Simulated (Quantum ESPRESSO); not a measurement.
# Structure of Cu₃SbSe₄

Cu₃SbSe₄, tetragonal, space group I4̄2m (No. 121), a = 5.623 Å and c = 11.179 Å. The picture shows the structure after relaxing cell and atoms with PBEsol in Quantum ESPRESSO.

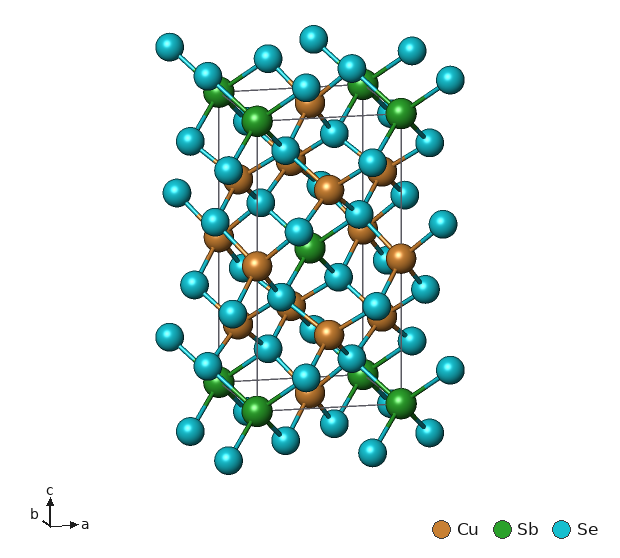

The frame is the conventional cell. Atoms beyond the cell are drawn where they complete the neighbours of those inside.

## Exercises

1. By how many Se atoms is Cu surrounded, and in which shape?
2. By how many Se atoms is Sb surrounded, and in which shape?
3. And seen from Se: to which atoms is it bound?

## Answers

1. Four Se, at the corners of a distorted tetrahedron, 2.37 Å away.
2. Four Se, at the corners of a regular tetrahedron, 2.63 Å away.
3. To three Cu and one Sb.

The run (Quantum ESPRESSO's pw.x, cell relaxation, PBEsol, Cu3SbSe4, 8 atoms, k-mesh 6×6×6, cutoff 612.3 eV) took 19 min on 4 MPI ranks of Arm Neoverse V2, shared host.

[This study's Quantum ESPRESSO runs used version 7.5.]
